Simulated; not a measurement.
## Run report: MgO₂, single-point calculation

System: MgO₂ (Pa-3, 12 atoms in the cell).
Method: DFT r2SCAN, scalar-relativistic, plane waves, PAW, no spin polarisation.

The structure derives from a Materials Project entry. It belongs to a series of runs on one base structure; here: the database's cell and atoms. Figures and captions count atoms from 1; the log counts them from 0 in places.

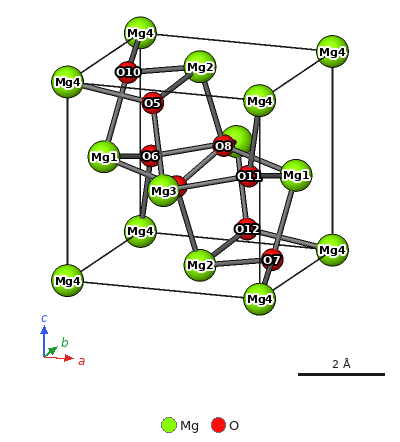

**Figure 1.** The structure (ball-and-stick view of the cell of the calculation, seen slightly off an axis; atoms are numbered from 1 in the order of the input). An atom can appear more than once, as a periodic image.

Summary

| quantity | value |
| --- | --- |
| outcome | converged |
| space group (tolerance 0.01 Å) | Pa-3 (205) |
| electrons treated | 88 |
| free energy | −12255.9293 eV |
| Fermi energy | 8.904 eV |
| gap on the k-point mesh | 4.65 eV |
| pressure | 0.16 GPa |
| largest force (length of the vector) | 0.210 eV/Å |
| hardware | 4 threads of Intel Xeon @ 2.70GHz, 189 GiB of memory available, shared host |
| wall time | 7.5 s (CPU time 25 s) |
| peak memory | 0.72 GiB |

Input
```yaml
crystal:
  lattice:
    - [4.82861247, 0.0, 0.0]
    - [0.0, 4.82861247, 0.0]
    - [0.0, 0.0, 4.82861247]
  atoms:
    - { symbol: Mg, position: [0.0, 0.5, 0.5] }
    - { symbol: Mg, position: [0.5, 0.5, 0.0] }
    - { symbol: Mg, position: [0.5, 0.0, 0.5] }
    - { symbol: Mg, position: [0.0, 0.0, 0.0] }
    - { symbol: O, position: [0.41057556, 0.08942444, 0.91057556] }
    - { symbol: O, position: [0.08942444, 0.91057556, 0.41057556] }
    - { symbol: O, position: [0.91057556, 0.41057556, 0.08942444] }
    - { symbol: O, position: [0.58942444, 0.58942444, 0.58942444] }
    - { symbol: O, position: [0.41057556, 0.41057556, 0.41057556] }
    - { symbol: O, position: [0.08942444, 0.58942444, 0.91057556] }
    - { symbol: O, position: [0.91057556, 0.08942444, 0.58942444] }
    - { symbol: O, position: [0.58942444, 0.91057556, 0.08942444] }
basis:
  ecutwfc: 500
kpoints:
  mp_grid: { grid: [6, 6, 6] }
hamiltonian:
  xc: r2scan
scf:
  occupations: { method: gaussian, width: 0.02 }
output:
  forces: true
  stress: true
  eigenvalues: true
  populations: true
```

Command:
```bash
dft run input.yaml --threads 4 --pin off --max-ram 10240MiB --backend cpu --events-out ev --progress --plain --runs-dir out
```

What the program printed
```
Engine: dft, x86_64-unknown-linux-gnu
Pseudopotentials: kind: paw
Pseudopotential: Mg, paw, valence charge 10, recommended cutoff 500 eV (meta_gga), Mg.paw
Pseudopotential: O, paw, valence charge 6, recommended cutoff 500 eV (meta_gga), O.paw
Functional definition: r2SCAN
  parameter k0 = 0.174
  parameter k1 = 0.065
  parameter a1 = 4.9479
  exchange = r2scan_x(k0 = k0, k1 = k1, a1 = a1)
  correlation = r2scan_c
Crystal: 12 atoms, lattice volume = 112.582 Å³
Basis set: ecut = 500 eV, 2897 PW (Γ), exchange–correlation on 144×144×144 points (64 copies of the dense FFT grid, shifted against one another)
Bands: 56, of which v1, the nominal top of the filled ones, is band 44 counted from 1 (43 counted from 0)
Symmetry: 24 space group operations
Space group: Pa-3 (ITA 205), of the structure as read, at distance tolerance 4.8e-5 Å
k-points: 24 of 216
Non-local potential: Mg, projectors of the file, l = 0: 3, l = 1: 2, l = 2: 1
Non-local potential: O, projectors of the file, l = 0: 2, l = 1: 2, l = 2: 1
PAW form: soft (Blöchl's): semilocal exchange-correlation on the pseudo side does not see the compensation charge
PAW frozen core: Mg, regenerated for the run's functional (the file was generated under x = pbe(κ = 0.804, μ = 0.2195149727645171), c = pbe(β = 0.06672455060314922))
PAW frozen core: O, regenerated for the run's functional (the file was generated under x = pbe(κ = 0.804, μ = 0.2195149727645171), c = pbe(β = 0.06672455060314922))
PAW one-centre angular grid: Mg, 302 points (default); XC on 224 Gauss nodes
PAW one-centre angular grid: O, 302 points (default); XC on 160 Gauss nodes
Initial density: superposition of atomic densities (neutral atoms: chi_scale 0, normalization atom), corrected by the library's trained network
Initial wavefunctions: pseudopotential atomic-orbital guess
Functional: x = r2scan, c = r2scan; τ floored in thin density (d = 2e-4 eV/Å³)
SCF iter   1: F=—  HF=-12255.619211 eV  |F-HF|=—  |Δ(HF+E_count)|=         —  Δρ=8.99e-3  dr2=2.57e-2  dr2_τ=5.45e-1  ethr=1.77e-3  ⟨swp⟩=6.5  Hψ=5705  notcnv=0  defer=1
preconditioner: auto → Resta (q_TF=auto, 2.619 Å⁻¹)  ε∞=3.3  [insulator: Δε(μ)=4.618 eV  Ē_g=17.128 eV  σ=0.020 eV  W_gap=1.00  n_scr=32 (ndim 8)  ℏωp=26.2 eV  f_vac=0.000  D(μ)=0.00/eV (n_scr^D=0)  ε∞_Penn≈3.3]
SCF iter   2: F=—  HF=-12255.927048 eV  |F-HF|=—  |Δ(HF+E_count)|=   3.08e-1  Δρ=4.35e-3  dr2=8.53e-3  dr2_τ=9.12e-4  ethr=2.92e-5  ⟨swp⟩=2.8  Hψ=2751  notcnv=0  defer=189
SCF iter   3: F=—  HF=-12255.928962 eV  |F-HF|=—  |Δ(HF+E_count)|=   1.91e-3  Δρ=1.45e-3  dr2=9.94e-4  dr2_τ=1.78e-4  ethr=9.70e-6  ⟨swp⟩=3.0  Hψ=2310  notcnv=0  defer=189
SCF iter   4: F=—  HF=-12255.929283 eV  |F-HF|=—  |Δ(HF+E_count)|=   3.21e-4  Δρ=2.45e-4  dr2=6.91e-5  dr2_τ=6.14e-6  ethr=1.13e-6  ⟨swp⟩=1.0  Hψ=1155  notcnv=0  defer=189
SCF iter   5: F=—  HF=-12255.929299 eV  |F-HF|=—  |Δ(HF+E_count)|=   1.56e-5  Δρ=6.44e-5  dr2=3.59e-6  dr2_τ=3.66e-7  ethr=7.86e-8  ⟨swp⟩=2.8  Hψ=1838  notcnv=0  defer=189
SCF iter   6: F=-12255.929300 eV  HF=-12255.929300 eV  |F-HF|=6.24e-9  |Δ(HF+E_count)|=   9.68e-7  Δρ=8.75e-6  dr2=7.68e-8  dr2_τ=8.09e-9  ethr=1.14e-10  ⟨swp⟩=10.1  Hψ=7019  notcnv=0
SCF 1 converged in 6 iterations: F = -12255.929300 eV  dr2 = 7.68e-8
  greatest PAW one-centre occupation: 1.000 electrons in one spin orbital (limit 2), on the Mg atom at site 1 (counted from 0), in its partial waves of l = 0
```

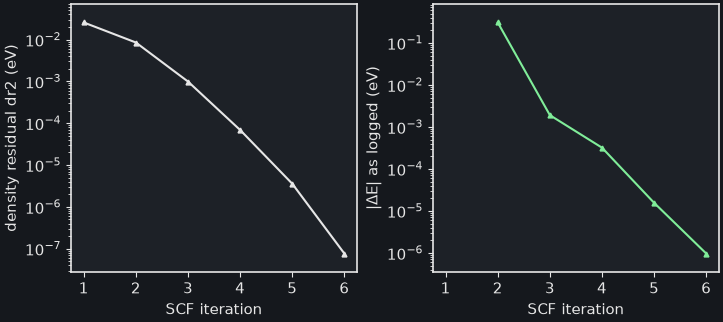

**Figure 2.** Convergence of the self-consistent field: density residual dr2 and size of the energy change against the SCF iteration. The residual falls at every step.

```
SCF converged after 6 iterations
Free energy (F): -12255.929300 eV
Harris-Foulkes:  -12255.929300 eV  (|F-HF|=6.24e-9)
Internal energy: -12255.929300 eV  (E = F + TS)
E sigma→0 (E₀):  -12255.929300 eV
Fermi energy:    8.903869 eV
--- Per-component energies (eV) ---
  E_band       = -1412.741553
  E_kinetic    = 1717.101460
  E_local      = -8029.939682  (includes V_loc(G=0)·N_el)
  E_nonlocal   = 763.843431
  E_hartree    = 2770.621212
  E_xc         = -698.567065
  E_vxc        = -1008.821123  (∫ρ·V_xc dr)
  E_paw        = -2461.081650  (= ΣΔE_a)
  E_vpaw       = -462.144303  (= ΣTr[D̂ρ^β])
  E_aug_tail   = 0.008135  (compensation charges beyond the density's cutoff)
  E_vtau       = 65.954801  (kinetic-family band-sum trace: ∫τ·v_τ [+ j·A + Jᵃ·Aᵃ] dr)
  E_ewald      = -6317.554781
  E_core_change = -0.360360  (= ΣΔE_core)
  E_smearing   = -0.000000  (= −TS)
  E_closure    = 0.000000  (closes the sum)
  Σ components = -12255.929300   (vs F -12255.929300, Δ=0.00e0)
--- Forces (eV/Å), atoms counted from 1 ---
  atom   1  Mg     0.00000000    -0.00000000     0.00000000
  atom   2  Mg     0.00000000     0.00000000    -0.00000000
  atom   3  Mg     0.00000000    -0.00000000     0.00000000
  atom   4  Mg     0.00000000    -0.00000000     0.00000000
  atom   5  O      0.12131367    -0.12131367     0.12131367
  atom   6  O     -0.12131367     0.12131367     0.12131367
  atom   7  O      0.12131367     0.12131367    -0.12131367
  atom   8  O     -0.12131367    -0.12131367    -0.12131367
  atom   9  O      0.12131367     0.12131367     0.12131367
  atom  10  O     -0.12131367    -0.12131367     0.12131367
  atom  11  O      0.12131367    -0.12131367    -0.12131367
  atom  12  O     -0.12131367     0.12131367    -0.12131367
  max |Σ_I F_I| component: 2.78e-17 eV/Å
--- Stress (GPa, compression-positive) ---
        0.156534       0.000000       0.000000
        0.000000       0.156534       0.000000
        0.000000       0.000000       0.156534
  P = ⅓ Tr σ = 0.1565 GPa (1.565 kbar)
--- Band table (eV; the first three rows and the last of 24) ---
  k-point 0: bands = ["-68.6733", "-68.6716", "-68.6716", "-68.6716", "-33.8022", "-33.8022", "-33.8022", "-33.7952", "-33.7894", "-33.7894", "-33.7894", "-33.7868", "-33.7868", "-33.7808", "-33.7808", "-33.7808", "-15.5065", "-14.7015", "-14.7015", "-14.7015", "-8.9888", "-8.9888", "-8.9888", "-8.5772", "0.8246", "1.1337", "1.1337", "1.1337", "1.3470", "1.3470", "1.3470", "2.2475", "2.2475", "3.2632", "3.2632", "3.2632", "4.6901", "4.6901", "4.6901", "6.0895", "6.0895", "6.0895", "6.5801", "6.5801", "11.8721", "11.8721", "11.8721", "11.8736", "14.0447", "18.5242", "18.5242", "18.5242", "19.4636", "19.4636", "19.4636", "20.2731"]
  k-point 1: bands = ["-68.6731", "-68.6717", "-68.6716", "-68.6716", "-33.8014", "-33.8013", "-33.8010", "-33.7950", "-33.7902", "-33.7896", "-33.7889", "-33.7875", "-33.7866", "-33.7824", "-33.7814", "-33.7814", "-15.4529", "-14.7554", "-14.6951", "-14.6951", "-8.9897", "-8.9881", "-8.9709", "-8.6153", "0.6560", "0.7215", "0.9456", "1.0570", "1.5154", "1.5518", "1.8495", "2.1223", "2.3401", "3.0842", "3.1181", "3.2737", "4.8390", "4.9029", "4.9312", "6.0656", "6.0803", "6.1647", "6.4922", "6.5719", "11.6242", "11.7553", "11.8300", "11.8479", "14.4852", "18.3231", "18.4886", "18.5674", "19.2548", "19.2574", "19.5080", "20.2304"]
  k-point 2: bands = ["-68.6728", "-68.6720", "-68.6716", "-68.6716", "-33.7991", "-33.7990", "-33.7974", "-33.7950", "-33.7926", "-33.7901", "-33.7893", "-33.7877", "-33.7863", "-33.7858", "-33.7830", "-33.7828", "-15.3062", "-14.9029", "-14.6822", "-14.6821", "-8.9902", "-8.9876", "-8.9156", "-8.7113", "0.3964", "0.4097", "0.7883", "0.9028", "1.7531", "1.8373", "1.9315", "2.3620", "2.5042", "2.8049", "2.8307", "3.2258", "5.2334", "5.3337", "5.3712", "5.9874", "6.0091", "6.2073", "6.3201", "6.5372", "11.3162", "11.4947", "11.7538", "11.7839", "15.3986", "17.4754", "18.3621", "18.4864", "19.1451", "19.5226", "19.7749", "20.1015"]
  k-point 23: bands = ["-68.6720", "-68.6720", "-68.6720", "-68.6720", "-33.8062", "-33.8062", "-33.8062", "-33.8062", "-33.7847", "-33.7847", "-33.7847", "-33.7847", "-33.7825", "-33.7825", "-33.7825", "-33.7825", "-14.8354", "-14.8354", "-14.8354", "-14.8354", "-9.0353", "-9.0353", "-9.0353", "-9.0353", "1.1079", "1.1079", "1.1079", "1.1079", "1.1473", "1.1473", "1.1473", "1.1473", "3.1824", "3.1824", "3.1824", "3.1824", "5.8660", "5.8660", "5.8660", "5.8660", "6.0281", "6.0281", "6.0281", "6.0281", "11.8007", "11.8007", "11.8007", "11.8007", "17.0401", "17.0401", "17.0401", "17.0401", "19.1159", "19.1159", "19.1159", "19.1159"]
--- Löwdin populations: 12 sites ---
  site symbol       q [e]
     0     Mg      8.3887
     1     Mg      8.3887
     2     Mg      8.3887
     3     Mg      8.3887
     4      O      6.7449
     5      O      6.7449
     6      O      6.7449
     7      O      6.7449
     8      O      6.7449
     9      O      6.7449
    10      O      6.7449
    11      O      6.7449
  spilling = 0.005518 (of n_electrons = 88.000000)
```

File populations.tsv
```
# site	symbol	l	j	q
# orbitals = lowdin
# n_electrons = 88.000000
# spilling = 0.005518
0	Mg	0_2S	-	1.997274
0	Mg	0_3S	-	0.391709
0	Mg	1_2P	-	5.999752
1	Mg	0_2S	-	1.997274
1	Mg	0_3S	-	0.391709
1	Mg	1_2P	-	5.999752
2	Mg	0_2S	-	1.997274
2	Mg	0_3S	-	0.391709
2	Mg	1_2P	-	5.999752
3	Mg	0_2S	-	1.997274
3	Mg	0_3S	-	0.391709
3	Mg	1_2P	-	5.999752
4	O	0_2S	-	1.824685
4	O	1_2P	-	4.920253
5	O	0_2S	-	1.824685
5	O	1_2P	-	4.920253
6	O	0_2S	-	1.824685
6	O	1_2P	-	4.920253
7	O	0_2S	-	1.824685
7	O	1_2P	-	4.920253
8	O	0_2S	-	1.824685
8	O	1_2P	-	4.920253
9	O	0_2S	-	1.824685
9	O	1_2P	-	4.920253
10	O	0_2S	-	1.824685
10	O	1_2P	-	4.920253
11	O	0_2S	-	1.824685
11	O	1_2P	-	4.920253
```

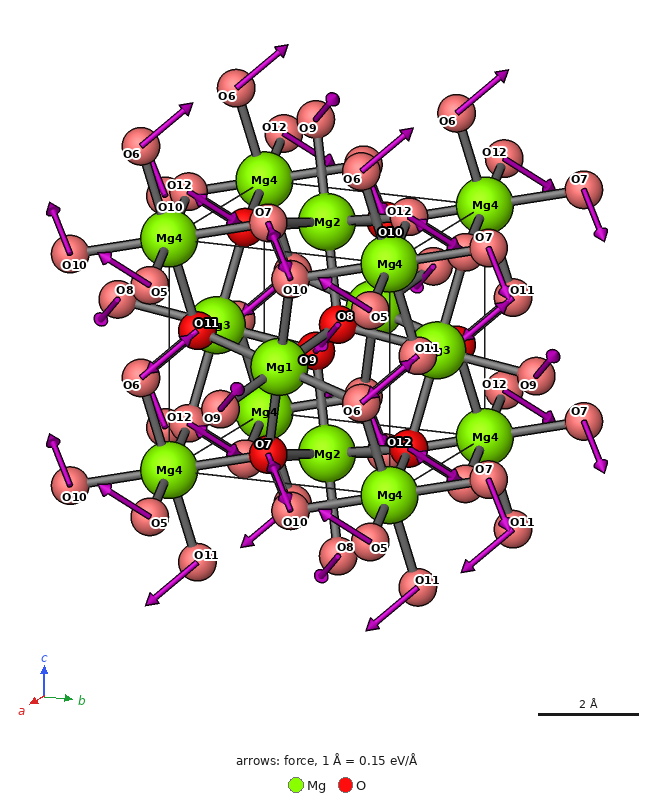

**Figure 3.** Forces on the atoms as pink arrows (ball-and-stick view of the cell of the calculation, seen slightly off an axis; neighbours outside the cell are drawn fainter; atoms are numbered from 1 in the order of the input). The largest act on all 8 O atoms (0.21 eV/Å). The geometry is not a stationary point of this energy.

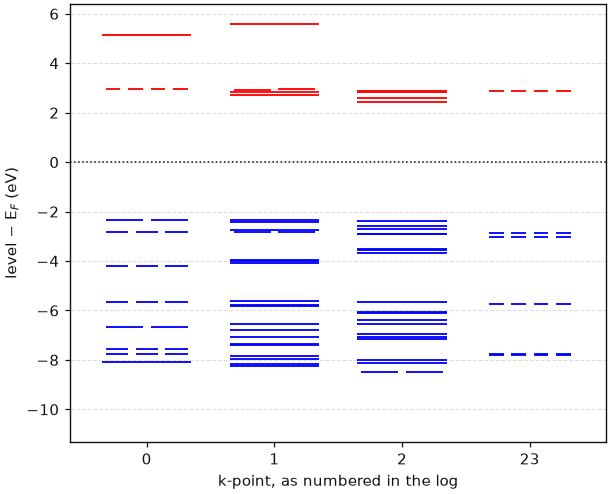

**Figure 4.** Kohn–Sham levels near the Fermi level (dotted) at the few k-points that the log prints; levels within 0.02 eV of each other stand side by side. Among these points the highest filled and lowest empty levels are 4.74 eV apart; the gap on the full mesh, 4.65 eV, has an edge at a point that isn't printed.
